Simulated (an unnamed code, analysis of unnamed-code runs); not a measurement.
# The vacancy V_O (F centre) in MgO (Fm-3m) at charge +1, part 2 of 2

Aim: the structure, spin and electronic states of V_O (F centre) in MgO (Fm-3m) with charge +1. The model is a cell of 64 host atoms with 1 O taken out.

unnamed code; plane-wave PAW DFT, PBEsol; relaxation and single points of a defect supercell at fixed charge in a uniform background.

So far: The starting structure; Geometry, PBEsol.

### Step 3. Single point

Level of this step: plane-wave PAW DFT, PBEsol; single point of a charged defect supercell on the structure relaxed with PBEsol (unnamed code).

This run also reports how far each state near the gap is spread, and the spin density at the nuclei.

Input file qp1_M1.point/input.yaml:

```yaml
crystal:
  checkpoint: "../qp1_M1.relax_smeared.run"
  host: checkpoint
total_charge: 1
basis:
  ecutwfc: 420
  xc_grid: 2
hamiltonian:
  xc: pbesol
kpoints:
  mp_grid: { grid: [1, 1, 1] }
magnetization:
  spin_polarized: true
  initial_magnetization: 1
  spin_locking: { lock_magnetization: hard }
scf:
  occupations: { method: fermi_dirac, width: 0.01 }
  max_iter: 60
output:
  forces: true
  eigenvalues: true
  charged_corrections:
    epsilon: 3.25
    static_epsilon: 10.37
    defect_position: [0.25, 0.5, 0.5]
  eigenstates: { localisation: true }
  populations: true
  efg: {}
  band_densities: [{ bands: [v1, v1] }, { bands: [c1, c1] }]
  write_density: true
  write_potential: true
  volumetric_format: npy
  elf: true
checkpoint:
  read: "../qp1_M1.relax_smeared.run"
  write: "../qp1_M1.point.run"
  compress: false
  write_wavefunctions: false
  write_every: 100000
```

The run is started by

```sh
> dft run input.yaml --threads 4 --pin off --max-ram 7536MiB --backend cpu --events-out ev --progress --plain --runs-dir out
```

Numbers of over 12 decimals in the logs are rounded to 6 here.

The log of the run:

```text
[...]
Warning: the atoms were moved onto the symmetric positions of the space group found under crystal.symmetry.tolerance 1.0e-5 (fractional; [...]
Warning: checkpoint.read: the run can stay near the saved state's solution: 44 site(s) moved relative to the saved geometry (max |Δs| = 2.516e-6 fractional); [...]
crystal.checkpoint: the structure is that of <dir>, a `relax` run, at its step 5: its result, under pbesol at a charge of 1 e; 63 atoms read, 0 with a starting moment; crystal.structure_sha256 for this input is
[...]
Crystal: 63 atoms, lattice volume = 598.823 Å³
Basis set: ecut = 420 eV, 11753 PW (Γ), exchange–correlation on 120×120×120 points (8 copies of the dense FFT grid, shifted against one another)
Bands: 316, of which v1, the nominal top of the filled ones, is band 253 counted from 1 (252 counted from 0)
Symmetry: 48 space group operations
[...]
k-points: 1
[...]
Starting moments: Σ|m| = 1 μB on 63 of 63 sites; this step starts from the density that it was given
[...]
iter 1 solved again at ethr=1.69e-8 eV; its pass at ethr=3.10e-3 eV (dr2=8.52e-5 eV) is discarded
[...]
SCF iter   2: F=-78673.040683 eV  HF=-78673.040683 eV  |F-HF|=1.38e-9  |Δ(HF+E_count)|=   1.24e-5  Δρ=4.28e-7 (↑3.56e-7 ↓4.28e-7)  dr2=2.76e-9  dr2_m=4.81e-11  M=1.000 μB ∫|m|=1.041 μB  ethr=2.12e-12  ⟨swp⟩=11.0  Hψ=4001  notcnv=0
SCF 1 converged in 2 iterations: F = -78673.040683 eV  dr2 = 2.76e-9
[...]
SCF converged after 2 iterations
Magnetization: 1.0000 μB (253.0000 up, 252.0000 down)
Absolute magnetization: 1.0408 μB (∫|ρ↑−ρ↓|, with the PAW one-centre terms)
[...]
Per-site moments (μB) at R_I (Å): [(0.000296862, 0.866918), (6.681865999741693e-5, 0.868994), (0.00119612, 0.863688), [... 60 left out ...]
Free energy (F): -78673.040683 eV
[...]
Internal energy: -78673.040683 eV  (E = F + TS)
E sigma→0 (E₀):  -78673.040683 eV
Fermi energy:    10.265734 (↑ 11.300629, ↓ 9.376611) eV
[...]
--- Forces (eV/Å), atoms counted from 1 ---
  atom   1  Mg    -0.00001832     0.00000000     0.00000000
  atom   2  Mg    -0.00011536    -0.00011536    -0.00011536
  [... 9 atoms left out ...]
  atom  12  Mg     0.00000000     0.00070485     0.00000000
  [... 6 atoms left out ...]
  atom  19  Mg     0.00000000     0.00000000     0.00070485
  [... 4 atoms left out ...]
  atom  24  O      0.00000000    -0.00031907     0.00031907
  atom  25  Mg     0.00070485    -0.00000000     0.00000000
  [... 1 atom left out ...]
  atom  27  Mg     0.00000000     0.00000000    -0.00070485
  atom  28  Mg     0.00000000    -0.00070485    -0.00000000
  atom  29  O      0.00031907     0.00000000    -0.00031907
  atom  30  O      0.00031907    -0.00031907     0.00000000
  atom  31  O      0.00000000    -0.00031907    -0.00031907
  [... 24 atoms left out ...]
  atom  56  Mg    -0.00070485    -0.00000000    -0.00000000
  [... 7 atoms left out ...]
  max |Σ_I F_I| component: 6.10e-19 eV/Å
--- PAW observables at the nuclei: V_zz in 10²¹ V/m², potentials from the cell's mean, atoms counted from 1 ---
  [... 22 lines on atoms farther from the defect left out ...]
  atom  12  Mg V_zz =    +1.178989   η = 0.0000   by run symmetry: allowed
            electrostatic potential = -1104.194984 V   contact ρ = 7762.457196 e/Å³   contact ρ_s (e/Å³): all electrons +0.342463, valence +0.338315
  [... 12 lines on atoms farther from the defect left out ...]
  atom  19  Mg V_zz =    +1.178989   η = 0.0000   by run symmetry: allowed
[...]
atom  24  O  V_zz =    +1.139801   η = 0.4935   by run symmetry: allowed
[...]
atom  25  Mg V_zz =    +1.178989   η = 0.0000   by run symmetry: allowed
[...]
atom  27  Mg V_zz =    +1.178989   η = 0.0000   by run symmetry: allowed
[...]
atom  28  Mg V_zz =    +1.178989   η = 0.0000   by run symmetry: allowed
[...]
atom  29  O  V_zz =    +1.139801   η = 0.4935   by run symmetry: allowed
[...]
atom  30  O  V_zz =    +1.139801   η = 0.4935   by run symmetry: allowed
[...]
atom  31  O  V_zz =    +1.139801   η = 0.4935   by run symmetry: allowed
[...]
atom  56  Mg V_zz =    +1.178989   η = 0.0000   by run symmetry: allowed
[...]
--- Charged-cell corrections in eV (Makov–Payne, q = +1.000 e, ε = 3.250 of the electrons, 10.370 with the ions) ---
[...]
E_corr1          = +0.745722  (monopole, q²α_M/2εL)
  F Makov-Payne    = n/a  (the rows are of the electrons' constant alone; dft place-levels tells what screens the charge)
[...]
--- Band table (eV) ---
[...]
--- Löwdin populations: 63 sites ---
  site symbol       q [e]    m [muB]
     0     Mg      8.4722     0.0028
     1     Mg      8.4704     0.0002
  [... 9 atoms left out ...]
    11     Mg      8.5370     0.0722
  [... 6 atoms left out ...]
    18     Mg      8.5370     0.0722
  [... 4 atoms left out ...]
    23      O      7.3696     0.0166
    24     Mg      8.5370     0.0722
  [... 1 atom left out ...]
    26     Mg      8.5370     0.0722
    27     Mg      8.5370     0.0722
    28      O      7.3696     0.0166
    29      O      7.3696     0.0166
    30      O      7.3696     0.0166
  [... 24 atoms left out ...]
    55     Mg      8.5370     0.0722
  [... 7 atoms left out ...]
  spilling = 0.009883 (of n_electrons = 505.000000)
--- Band densities, each state counted as filled ---
  window                                       electrons  max residual (eV)  cut levels
  bands: [v1, v1]                    1.000000 + 1.000000             2.6e-5           0
  bands: [c1, c1]                    1.000000 + 1.000000             6.5e-5           0
```

It took 9.1 s on 4 threads of AMD EPYC 7B13 (Zen 3), shared host; peak memory 1.3 GiB; 31 s of CPU time.

States next to the filling edge at the first k-point, on the run's own zero (eigenstates.tsv). The participation number counts the atoms that a state is spread over, of 63; bands count from 0.

| spin | band | energy (eV) | occupation | participation | largest share on | share |
| --- | --- | --- | --- | --- | --- | --- |
| down | 246 | 7.287 | 1.00 | 16.7 | O6 | 0.09 |
| down | 247 | 7.287 | 1.00 | 18.5 | O5 | 0.09 |
| down | 248 | 7.287 | 1.00 | 19.3 | O13 | 0.08 |
| down | 249 | 7.847 | 1.00 | 33.1 | O38 | 0.04 |
| down | 250 | 7.847 | 1.00 | 32.9 | O38 | 0.04 |
| down | 251 | 7.847 | 1.00 | 33.0 | O38 | 0.04 |
| down | 252 | 10.895 | 0.00 | 17.0 | Mg12 | 0.09 |
| down | 253 | 13.172 | 0.00 | 58.0 | Mg12 | 0.03 |
| down | 254 | 14.973 | 0.00 | 19.6 | Mg25 | 0.11 |
| down | 255 | 14.973 | 0.00 | 20.5 | Mg12 | 0.11 |
| down | 256 | 14.973 | 0.00 | 21.6 | Mg19 | 0.08 |
| up | 247 | 7.283 | 1.00 | 21.8 | O5 | 0.07 |
| up | 248 | 7.283 | 1.00 | 19.5 | O13 | 0.09 |
| up | 249 | 7.840 | 1.00 | 32.8 | O38 | 0.04 |
| up | 250 | 7.840 | 1.00 | 33.0 | O38 | 0.04 |
| up | 251 | 7.840 | 1.00 | 32.5 | O38 | 0.04 |
| up | 252 | 9.636 | 1.00 | 14.4 | Mg12 | 0.10 |
| up | 253 | 12.965 | 0.00 | 62.2 | O38 | 0.02 |
| up | 254 | 14.418 | 0.00 | 14.8 | Mg25 | 0.14 |
| up | 255 | 14.418 | 0.00 | 14.0 | Mg12 | 0.15 |
| up | 256 | 14.418 | 0.00 | 12.6 | Mg19 | 0.17 |
| up | 257 | 15.649 | 0.00 | 57.7 | O5 | 0.02 |

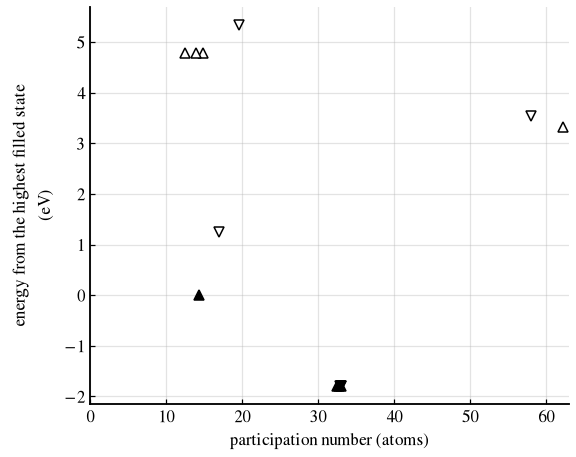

States next to the filling edge at the first k-point: energy against spread. Filled marks are occupied, open marks empty; triangles up and down are the spins.

Under PBEsol at the zone centre alone, the highest filled state is spin up, spread over 14 of 63 atoms, and the lowest empty one, 1.26 eV above it, is spin down, spread over 17 of 63 atoms.

Löwdin populations of the atoms near the centre, and their excess over far atoms of the same element, which can also hold differences between inequivalent host sites (the log counts sites from 0):

| atom | distance from the centre (Å) | electrons | excess |
| --- | --- | --- | --- |
| Mg28 | 2.20 | 8.537 | 0.066 |
| Mg25 | 2.20 | 8.537 | 0.066 |
| Mg27 | 2.20 | 8.537 | 0.066 |
| Mg19 | 2.21 | 8.537 | 0.066 |
| Mg56 | 2.21 | 8.537 | 0.066 |
| Mg12 | 2.21 | 8.537 | 0.066 |
| O30 | 2.94 | 7.370 | -0.002 |
| O31 | 2.94 | 7.370 | -0.002 |

The atoms' spheres hold 0.23 of the 1 μB, none over 0.02 μB.

Isotropic hyperfine couplings from the contact spin densities (Fermi contact term with core polarisation, no dipolar part), the largest:

| atom | isotope | distance from the centre (Å) | contact spin density (e/Å³) | A (MHz) |
| --- | --- | --- | --- | --- |
| O8 | 17O | 2.95 | 0.223 | -20.0 |
| O14 | 17O | 2.95 | 0.223 | -20.0 |
| O16 | 17O | 2.95 | 0.223 | -20.0 |
| O21 | 17O | 2.95 | 0.223 | -20.0 |
| O24 | 17O | 2.95 | 0.223 | -20.0 |
| O29 | 17O | 2.94 | 0.223 | -20.0 |
| O30 | 17O | 2.94 | 0.223 | -20.0 |
| O31 | 17O | 2.94 | 0.223 | -20.0 |
| O45 | 17O | 2.96 | 0.223 | -20.0 |
| O52 | 17O | 2.95 | 0.223 | -20.0 |

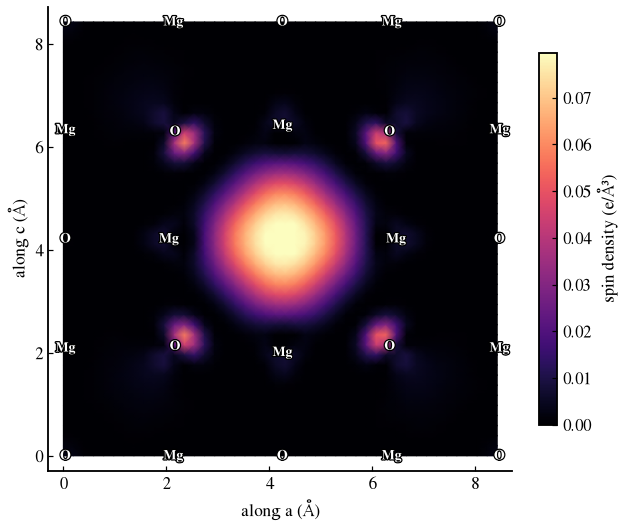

Spin density in the ac plane at fractional y = 0.500, through the centre, with atoms of Mg and O within 0.45 Å of it.

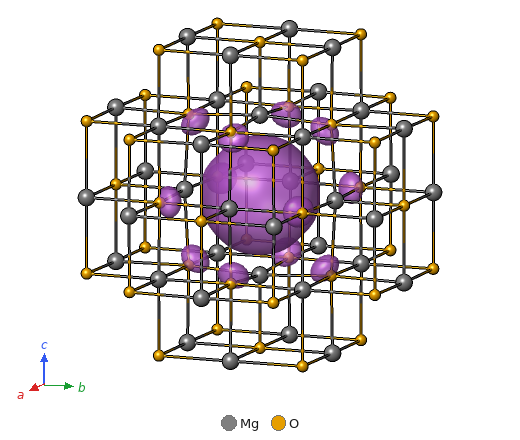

Surface of spin density = 0.013 e/Å³, which holds about 70 % of the integral of its size. Atoms within 5.5 Å of the centre are drawn.

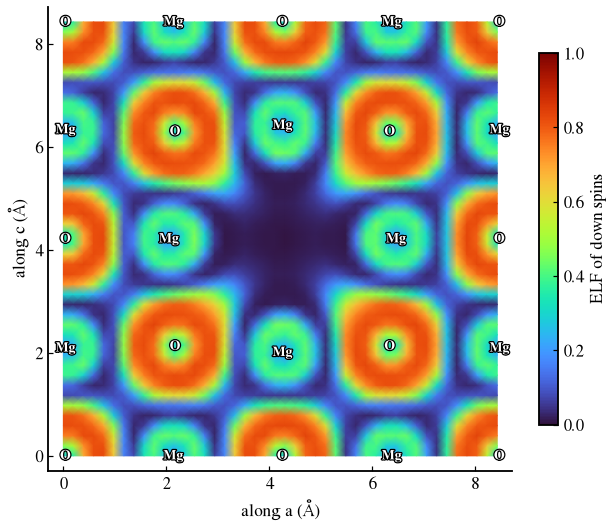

ELF of down spins in the ac plane at fractional y = 0.500, through the centre, with atoms of Mg and O within 0.45 Å of it. It is the smooth field of the valence electrons, not physical close to the nuclei.

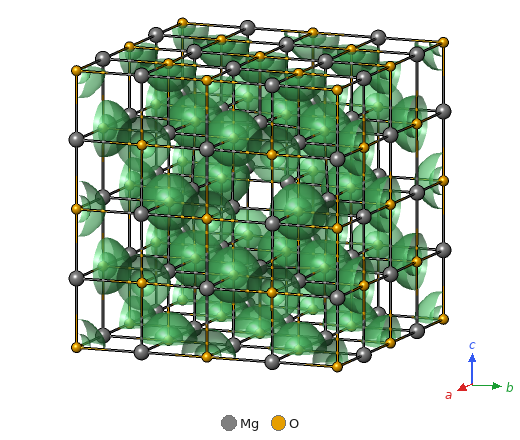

Surface of ELF of down spins = 0.76.

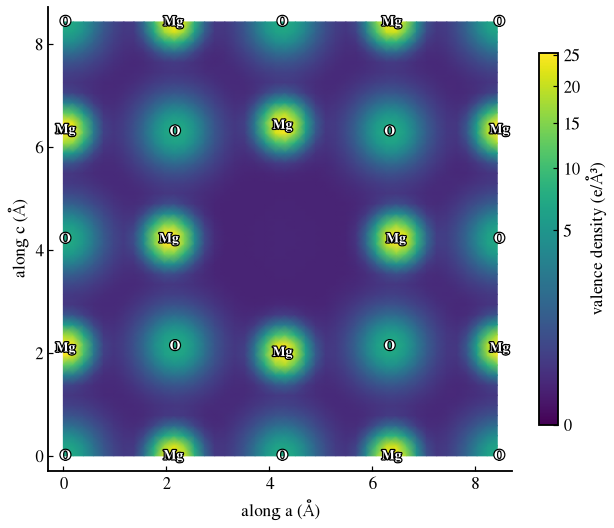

Valence density in the ac plane at fractional y = 0.500, through the centre, with atoms of Mg and O within 0.45 Å of it. It is the smooth field of the valence electrons, not physical close to the nuclei. The colour scale is stretched toward low values.

From the caveats of place-levels on the PBEsol run of this state at the zone centre alone, each cut to its opening words:

- charge +1 (1 μB): its only k-point is the zone centre, where a defect's energies can be off by tenths of an eV or more
- charge +1 (1 μB): flagged: stability check not made

### Step 4. Results

```json
{
  "charge": "+1",
  "total moment": "1.00 μB, locked in the input",
  "energy gained in the first finished relaxation of this state as set up": "1.47 eV, from the randomly displaced start",
  "largest displacement from the ideal sites": "0.10 Å",
  "atoms nearest to the centre": "Mg 2.20, Mg 2.20, Mg 2.20, Mg 2.21, Mg 2.21, Mg 2.21 Å",
  "correction by place-levels, image charge and alignment (PBEsol)": "0.08 eV",
  "highest filled state at the first k-point": "spin up, spread over 14 of 63 atoms",
  "lowest empty state at the first k-point": "1.26 eV above it, spin down, spread over 17 of 63 atoms",
  "largest contact hyperfine coupling": "-20 MHz (17O, O8)"
}
```

What this shows: At charge +1 the cell relaxes by 1.47 eV from its start (a figure that depends in part on that start) in its first finished relaxation; after the last one (PBEsol) atoms stand up to 0.10 Å from the ideal sites; at the first k-point the highest filled state is spread over 14 of 63 atoms and the lowest empty one lies 1.26 eV above it. place-levels (PBEsol) holds charge +1 at 1 μB, and puts (+1/0) at 2.34 eV above the valence top, with a gap of 4.61 eV. The energy fell by 1.472 eV from the randomly displaced start; against the sites as typed, Mg12 ends farthest off, by 0.10 Å, once the mean shift is taken out. Against a neutral run at the same places, place-levels reads the difference in charge as narrow (1.43 Å where it is widest against the cell, wide from 1.46 Å); the carrier so read can be that of either run. What this leaves open: sampling at the zone centre alone can move energies of charged and open-shell states by tenths of an eV or more in cells of this size; the images are only 8.4 Å apart; PBEsol makes the gap too small and tends to spread out bound carriers.

[Logs are printed without paths, hosts, clocks, repeated set-up lines and the standing remarks that a program may print on its own settings, such as how far it seeks lower states.]

[Hosts, paths, dates, database ids (printed as entryN), source tags and the programs' standing remarks are cut or masked in the printed files.]

[A defect's name tells the site on which it was built; relaxed atoms can leave that site.]

[For some hosts the program warned that the k-mesh of the response run may be too coarse for force constants and the static dielectric constant; such warnings are not shown here.]
